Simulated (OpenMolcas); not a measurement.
Ni²⁺: multiconfigurational calculation

System: Ni²⁺, among 6 point charges of −2 e at 2.12 Å, trigonal antiprism (D3d), axial distortion 1.17, whose field is part of the energies.
Method: state-averaged CASSCF, active space 8 electrons in the shell 3d, basis ANO-RCC-VDZP, DKH2 scalar Hamiltonian, spin-orbit coupling by RASSI with atomic mean-field integrals (OpenMolcas).

Summary:

- outcome: converged
- energy of the lowest spin-free term: −1524.20511 hartree
- energy of the lowest spin-orbit level: −1524.20664 hartree
- largest spread among components of a term: 0.0 cm⁻¹
- hardware: 1 CPU thread, shared host
- wall time: 9.4 s

Remarks:

Without dynamic correlation the splittings between terms come out too large, often by 20 to 50 %. Caveats: point charges lack covalency, field too small at true ligand charges.

Input:
```
&GATEWAY
Coord
1

Ni 0.0 0.0 0.0
Basis=ANO-RCC-VDZP
Group=XYZ
NoMove
AngMom=0.0 0.0 0.0
AMFI
XField
3 Angstrom 0
0.000000 1.906102 0.927994 -2.000000
1.650733 -0.953051 0.927994 -2.000000
1.650733 0.953051 -0.927994 -2.000000
&SEWARD
&RASSCF
FileOrb=start.orb
Symmetry=1
Spin=3
nActEl=8 0 0
Inactive=3 6
Ras2=5 0
CIRoot=10 10 1
SDav=10
CIMx=300
Iter=120 100
PrWF=0.3
OrbListing=Nothing
MaxOrb=0
>>> COPY $Project.JobIph JOB001
&RASSCF
FileOrb=start.orb
Symmetry=1
Spin=1
nActEl=8 0 0
Inactive=3 6
Ras2=5 0
CIRoot=15 15 1
SDav=15
CIMx=300
Iter=120 100
PrWF=0.3
OrbListing=Nothing
MaxOrb=0
>>> COPY $Project.JobIph JOB002
&RASSI
NrOfJobIphs=2 10 15
1 2 3 4 5 6 7 8 9 10
1 2 3 4 5 6 7 8 9 10 11 12 13 14 15
IphNames
JOB001
JOB002
EJob
SpinOrbit
DIPRint=1.0
SOCoupling=1000.0
Subsets=2
Property=9
'ANGMOM' 1 'ANGMOM' 2 'ANGMOM' 3 'MLTPL  1' 1 'MLTPL  1' 2 'MLTPL  1' 3
'AMFI' 1 'AMFI' 2 'AMFI' 3
SOProperty=3
'ANGMOM' 1 'ANGMOM' 2 'ANGMOM' 3
```

The file start.orb holds starting orbitals from an earlier step. A driver script formed the levels outside the program, from RASSI's spin-orbit matrix and the active-space energies, averaged over the components of each term or state.

Output (extracts):
```
--- SEWARD ---
Basis set label: NI.ANO-RCC...5S4P2D1F.

      Electronic valence basis set:
      ------------------
      Associated Effective Charge  28.000000 au
      Associated Actual Charge     28.000000 au
      Nuclear Model: Point charge

      Shell  nPrim  nBasis  Cartesian Spherical Contaminant
         s      21       5        X
         p      15       4        X
         d      10       2                 X
         f       6       1                 X
                  Relativistic Douglas-Kroll-Hess integrals:
                    - DKH order of Hamiltonian: 2
                    - DKH order of Properties : 0
                  Atomic mean-field integrals
--- RASSCF ---
Wave function specifications:
      -----------------------------

      Number of closed shell electrons          18
      Number of electrons in active shells       8
      Max number of holes in RAS1 space          0
      Max nr of electrons in RAS3 space          0
      Number of inactive orbitals                9
      Number of active orbitals                  5
      Number of secondary orbitals              20
      Spin quantum number                      1.0
      State symmetry                             1
Orbital specifications:
      -----------------------

      Symmetry species                           1   2
                                                ag  au
      Frozen orbitals                            0   0
      Inactive orbitals                          3   6
      Active orbitals                            5   0
      RAS1 orbitals                              0   0
      RAS2 orbitals                              5   0
      RAS3 orbitals                              0   0
      Secondary orbitals                         7  13
      Deleted orbitals                           0   0
      Number of basis functions                 15  19
      Number of CSFs                            10
      Number of root(s) required                10
      Iter CI   SX   CI       RASSCF       Energy    max ROT     max BLB   max BLB  Level Ln srch  Step   QN
          iter iter root      energy       change     param      element    value   shift minimum  type update
 Nr of preliminary CI iterations:   1
      Total energies have been shifted. Add                -1000.00 au
        1   1    7    0  -524.07185947    0.00E+00  -8.32E-02    8  15 1  3.29E-01*  0.23   0.00    SX    NO
        2   1    8    0  -524.11456354   -4.27E-02* -5.28E-02    6  12 2  2.60E-01*  0.52   0.00    SX    NO
        3   1    7    0  -524.13887292   -2.43E-02* -3.46E-02    5  11 2 -1.53E-01*  0.30   0.00    SX    NO
        4   1    8    0  -524.14618987   -7.32E-03* -2.70E-02    6  12 2  1.15E-01*  0.45   0.00    SX    NO
        5   1    7    0  -524.15123460   -5.04E-03* -1.05E-02    5  11 2 -8.40E-02*  0.34   0.59    LS   YES
        6   1    6    0  -524.15596691   -4.73E-03*  6.15E-03    6   9 1 -9.83E-03*  0.38   1.05    QN   YES
        7   1    6    0  -524.15610375   -1.37E-04*  6.84E-03    6   9 1 -6.04E-03*  0.38   2.13    LS   YES
        8   1    6    0  -524.15615698   -5.32E-05* -2.12E-03    6  12 2  4.65E-03*  0.38   1.02    QN   YES
        9   1    6    0  -524.15617485   -1.79E-05*  1.41E-03    6  12 2  9.69E-04*  0.38   1.28    QN   YES
       10   1    5    0  -524.15617722   -2.37E-06*  2.08E-03    6  10 1  5.60E-04*  0.38   1.63    QN   YES
       11   1    6    0  -524.15617908   -1.86E-06*  3.23E-03    5  11 2 -6.92E-04*  0.38   2.05    QN   YES
       12   1    6    0  -524.15618097   -1.89E-06* -1.67E-03    5  11 2 -7.14E-04*  0.38   1.49    QN   YES
       13   1    6    0  -524.15618163   -6.64E-07* -2.64E-04    5  11 2 -2.95E-04*  0.38   1.36    QN   YES
       14   1    4    0  -524.15618174   -1.12E-07* -8.05E-05    8  12 1 -4.75E-05   0.38   1.17    QN   YES
       15   1    4    0  -524.15618175   -5.97E-09   2.27E-05    4  10 2  1.01E-05   0.38   1.14    QN   YES
      Convergence after 15 iterations
       16   1    4    0  -524.15618175   -2.41E-10   2.27E-05    4  10 2  3.70E-06   0.38   1.14    QN   YES
      Natural orbitals and occupation numbers for root  1
      sym 1:   1.979085   2.000000   1.979085   1.020915   1.020915
      Natural orbitals and occupation numbers for root  2
      sym 1:   1.500000   2.000000   1.500000   1.500000   1.500000
      Natural orbitals and occupation numbers for root  3
      sym 1:   1.713000   1.287000   2.000000   1.713000   1.287000
::    RASSCF root number  1 Total energy:  -1524.20510507
::    RASSCF root number  2 Total energy:  -1524.19410685
::    RASSCF root number  3 Total energy:  -1524.18375739
::    RASSCF root number  4 Total energy:  -1524.18375739
::    RASSCF root number  5 Total energy:  -1524.17496603
::    RASSCF root number  6 Total energy:  -1524.17496602
::    RASSCF root number  7 Total energy:  -1524.17403110
::    RASSCF root number  8 Total energy:  -1524.11361229
::    RASSCF root number  9 Total energy:  -1524.07875768
::    RASSCF root number 10 Total energy:  -1524.07875768
--- RASSCF ---
Wave function specifications:
      -----------------------------

      Number of closed shell electrons          18
      Number of electrons in active shells       8
      Max number of holes in RAS1 space          0
      Max nr of electrons in RAS3 space          0
      Number of inactive orbitals                9
      Number of active orbitals                  5
      Number of secondary orbitals              20
      Spin quantum number                      0.0
      State symmetry                             1
Orbital specifications:
      -----------------------

      Symmetry species                           1   2
                                                ag  au
      Frozen orbitals                            0   0
      Inactive orbitals                          3   6
      Active orbitals                            5   0
      RAS1 orbitals                              0   0
      RAS2 orbitals                              5   0
      RAS3 orbitals                              0   0
      Secondary orbitals                         7  13
      Deleted orbitals                           0   0
      Number of basis functions                 15  19
      Number of CSFs                            15
      Number of root(s) required                15
      Iter CI   SX   CI       RASSCF       Energy    max ROT     max BLB   max BLB  Level Ln srch  Step   QN
          iter iter root      energy       change     param      element    value   shift minimum  type update
 Nr of preliminary CI iterations:   1
      Total energies have been shifted. Add                -1000.00 au
        1   1    7    0  -524.07159980    0.00E+00   3.15E-03    4  11 1 -1.22E-02*  0.38   0.00    SX    NO
        2   1    7    0  -524.07168861   -8.88E-05* -1.56E-03    4  12 2 -1.00E-02*  0.37   0.00    SX    NO
        3   1    7    0  -524.07171055   -2.19E-05* -1.34E-03    6  10 2  5.40E-03*  0.38   0.00    SX    NO
        4   1    6    0  -524.07172178   -1.12E-05* -9.77E-04    4  12 2 -4.60E-03*  0.37   0.00    SX    NO
        5   1    6    0  -524.07172807   -6.29E-06* -4.19E-04    6  10 2  3.36E-03*  0.38   0.57    LS   YES
        6   1    5    0  -524.07173627   -8.21E-06* -1.95E-04    5   9 1  1.22E-04*  0.37   1.00    QN   YES
        7   1    5    0  -524.07173644   -1.64E-07* -1.22E-03    5  10 1  1.19E-04*  0.37   2.50    QN   YES
        8   1    5    0  -524.07173693   -4.95E-07* -3.55E-04    5   9 1 -1.23E-04*  0.37   1.15    QN   YES
        9   1    5    0  -524.07173702   -8.37E-08* -5.31E-04    5   9 1 -1.16E-04*  0.37   2.50    LS   YES
       10   1    5    0  -524.07173707   -4.88E-08* -1.16E-04    5   9 1 -1.05E-04*  0.37   1.03    QN   YES
       11   1    5    0  -524.07173710   -3.63E-08*  6.78E-05    5   9 1 -3.90E-05   0.37   1.57    QN   YES
       12   1    3    0  -524.07173711   -6.48E-09  -4.01E-06    4  12 2 -7.57E-06   0.37   1.04    QN   YES
      Convergence after 12 iterations
       13   1    3    0  -524.07173711   -9.62E-11  -4.01E-06    4  12 2 -1.80E-06   0.37   1.04    QN   YES
      Natural orbitals and occupation numbers for root  1
      sym 1:   2.000000   1.152278   1.847825   1.152294   1.847603
      Natural orbitals and occupation numbers for root  2
      sym 1:   1.880351   1.154461   1.820661   1.150192   1.994335
      Natural orbitals and occupation numbers for root  3
      sym 1:   1.289301   1.812366   1.812366   1.289305   1.796662
::    RASSCF root number  1 Total energy:  -1524.12360158
::    RASSCF root number  2 Total energy:  -1524.12360158
::    RASSCF root number  3 Total energy:  -1524.12202553
::    RASSCF root number  4 Total energy:  -1524.10270669
::    RASSCF root number  5 Total energy:  -1524.10270669
::    RASSCF root number  6 Total energy:  -1524.09669127
::    RASSCF root number  7 Total energy:  -1524.09669126
::    RASSCF root number  8 Total energy:  -1524.08051579
::    RASSCF root number  9 Total energy:  -1524.07960044
::    RASSCF root number 10 Total energy:  -1524.05994158
::    RASSCF root number 11 Total energy:  -1524.05994157
::    RASSCF root number 12 Total energy:  -1524.04480229
::    RASSCF root number 13 Total energy:  -1524.04480229
::    RASSCF root number 14 Total energy:  -1524.03937147
::    RASSCF root number 15 Total energy:  -1523.89905661
--- RASSI ---
SPIN-FREE ENERGIES:
  (Shifted by EMIN (a.u.) =      -1524.2051050732)

 SF State       Relative EMIN(au)   Rel lowest level(eV)    D:o, cm**(-1)      L_eff

     1             0.0000000000        0.0000000000              0.0000         3.0
     2             0.0109982186        0.2992767743           2413.8300         3.0
     3             0.0213476825        0.5809000342           4685.2747         3.0
     4             0.0213476852        0.5809001065           4685.2753         3.0
     5             0.0301390460        0.8201252231           6614.7560         3.0
     6             0.0301390493        0.8201253109           6614.7567         3.0
     7             0.0310739721        0.8455658572           6819.9486         2.9
    11             0.0815034909        2.2178229705          17887.9486         2.4
    12             0.0815034918        2.2178229952          17887.9488         2.4
    13             0.0830795398        2.2607094471          18233.8514         2.1
     8             0.0914927848        2.4896455060          20080.3452         1.2
    14             0.1023983834        2.7864019613          22473.8474         2.3
    15             0.1023983872        2.7864020659          22473.8483         2.3
    16             0.1084138078        2.9500899990          23794.0805         3.7
    17             0.1084138100        2.9500900577          23794.0810         3.7
    18             0.1245892812        3.3902470529          27344.1866         4.0
    19             0.1255046325        3.4151550319          27545.0830         4.0
     9             0.1263473948        3.4380877603          27730.0479         1.1
    10             0.1263473966        3.4380878098          27730.0483         1.1
    20             0.1451634978        3.9501000070          31859.7052         4.0
    21             0.1451635007        3.9501000857          31859.7058         4.0
    22             0.1603027826        4.3620609343          35182.3941         3.9
    23             0.1603027870        4.3620610541          35182.3951         3.9
    24             0.1657336046        4.5098411277          36374.3218         3.9
    25             0.3060484603        8.3280028637          67169.8730         0.2
     Dipole printing threshold changed to   1.00000000E+00
Eigenvalues of complex Hamiltonian:
   -----------------------------------
  (Shifted by EMIN (a.u.) =      -1524.2051050732)

 SO State       Relative EMIN(au)   Rel lowest level(eV)    D:o, cm**(-1)     J-value

     1            -0.0015306533        0.0000000016              0.0000         2.2
     2            -0.0015306533        0.0000000000              0.0000         2.2
     3            -0.0007643921        0.0208510295            168.1749         2.7
     4             0.0104435192        0.3258338340           2628.0271         2.1
     5             0.0111967939        0.3463314831           2793.3518         2.0
     6             0.0111967945        0.3463314972           2793.3519         2.0
     7             0.0192756972        0.5661696403           4566.4661         3.2
     8             0.0192756978        0.5661696563           4566.4662         3.2
     9             0.0205317625        0.6003489172           4842.1406         3.2
    10             0.0205317630        0.6003489332           4842.1407         3.2
    11             0.0213536679        0.6227141045           5022.5280         2.7
    12             0.0215404840        0.6277976300           5063.5294         2.6
    13             0.0257778068        0.7431010562           5993.5142         3.3
    14             0.0288456276        0.8265807128           6666.8231         2.6
    15             0.0291586019        0.8350971772           6735.5130         2.8
    16             0.0291586041        0.8350972382           6735.5135         2.8
    17             0.0328792141        0.9363401926           7552.0930         2.3
    18             0.0328792175        0.9363402855           7552.0937         2.3
    19             0.0339439604        0.9653134162           7785.7778         1.8
    20             0.0340841225        0.9691274212           7816.5398         1.8
    21             0.0340841240        0.9691274622           7816.5401         1.8
    22             0.0808637902        2.2420670265          18083.4901         1.8
    23             0.0808637910        2.2420670486          18083.4903         1.8
    24             0.0823142097        2.2815349525          18401.8204         2.1
    25             0.0922362121        2.5515263918          20579.4482         1.5
    26             0.0922362123        2.5515263963          20579.4483         1.5
    27             0.0924465508        2.5572500007          20625.6122         1.8
    28             0.1018585710        2.8133641165          22691.3119         1.1
    29             0.1018585746        2.8133642158          22691.3127         1.1
    30             0.1085574085        2.9956487715          24161.5368         1.6
    31             0.1085574103        2.9956488198          24161.5372         1.6
    32             0.1246531715        3.4336367956          27694.1484         2.9
    33             0.1255794937        3.4588433057          27897.4527         2.8
    34             0.1256347642        3.4603472937          27909.5831         1.1
    35             0.1256347646        3.4603473053          27909.5832         1.1
    36             0.1265809303        3.4860937836          28117.2426         1.4
    37             0.1265809321        3.4860938322          28117.2430         1.4
    38             0.1279278538        3.5227454397          28412.8581         1.1
    39             0.1279398819        3.5230727419          28415.4980         1.1
    40             0.1452808641        3.9949449067          32221.4037         3.5
    41             0.1452808670        3.9949449841          32221.4043         3.5
Weights of the five most important spin-orbit-free states for each spin-orbit state.

 SO State  Total energy (au)           Spin-free states, spin, and weights
 -------------------------------------------------------------------------------------------------------
    1        -0.001531       1 1.0  0.9048    2 1.0  0.0839    4 1.0  0.0100   14 0.0  0.0004    7 1.0  0.0004
    2        -0.001531       1 1.0  0.9048    2 1.0  0.0839    3 1.0  0.0100   15 0.0  0.0004    7 1.0  0.0004
    3        -0.000764       1 1.0  0.9698    3 1.0  0.0142    4 1.0  0.0142   13 0.0  0.0009    6 1.0  0.0003
    4         0.010444       2 1.0  0.9595    6 1.0  0.0108    5 1.0  0.0108    3 1.0  0.0093    4 1.0  0.0093
    5         0.011197       2 1.0  0.8625    1 1.0  0.0705    3 1.0  0.0383    7 1.0  0.0209    5 1.0  0.0052
    6         0.011197       2 1.0  0.8625    1 1.0  0.0705    4 1.0  0.0383    7 1.0  0.0209    6 1.0  0.0052
    7         0.019276       3 1.0  0.4605    4 1.0  0.4095    5 1.0  0.0975    6 1.0  0.0198    2 1.0  0.0077
    8         0.019276       4 1.0  0.4605    3 1.0  0.4095    6 1.0  0.0975    5 1.0  0.0198    2 1.0  0.0077
    9         0.020532       3 1.0  0.8231    5 1.0  0.0484    7 1.0  0.0305    4 1.0  0.0280    2 1.0  0.0256
   10         0.020532       4 1.0  0.8231    6 1.0  0.0484    7 1.0  0.0305    3 1.0  0.0280    2 1.0  0.0256
   11         0.021354       4 1.0  0.4475    3 1.0  0.4475    7 1.0  0.0497    1 1.0  0.0284    6 1.0  0.0128
   12         0.021540       4 1.0  0.4562    3 1.0  0.4562    6 1.0  0.0294    5 1.0  0.0294    2 1.0  0.0287
```

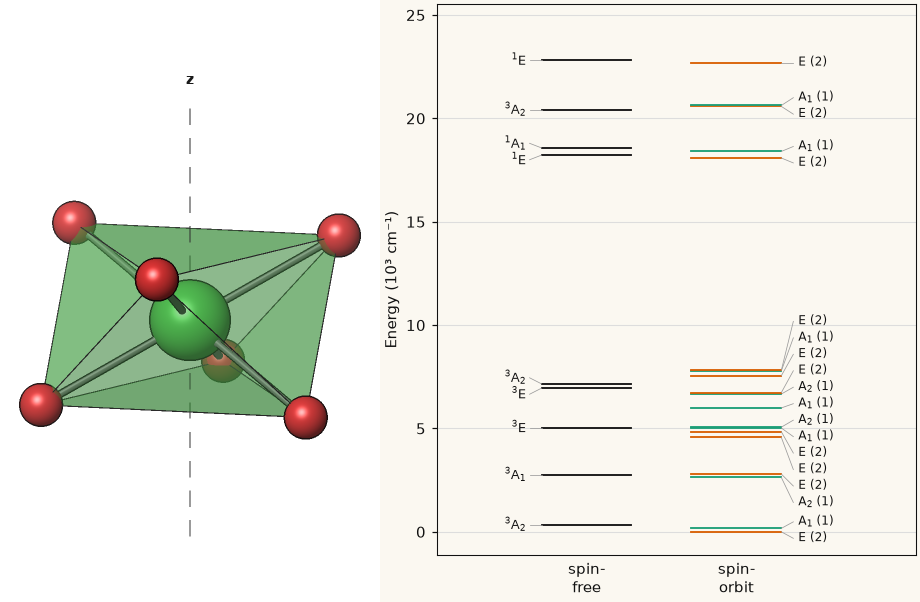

Fig. 1: Ni²⁺ (3d⁸) among 6 point charges of −2 e at 2.12 Å, arranged as: trigonal antiprism (D3d), axial distortion 1.17, with its levels. Labels give the representation in O, Td, D4 or D3 as the site allows (double group for half-integer spin) where it could be assigned and, in brackets, the degeneracy; spin-free states, where drawn, share the zero of the spin-orbit levels. The ground level is E, doubly degenerate, 100 % from states of spin multiplicity 3. Its principal g values are 0.00, 0.00 and 6.66, easy-axis. The next level lies at 168 cm⁻¹ (A₁). The lowest spin-free state is ³A₂, from the free-ion F term; of the same spin there follow at 2,410 cm⁻¹ (³A₁), 4,690 cm⁻¹ (³E) and 6,610 cm⁻¹ (³E) above it.
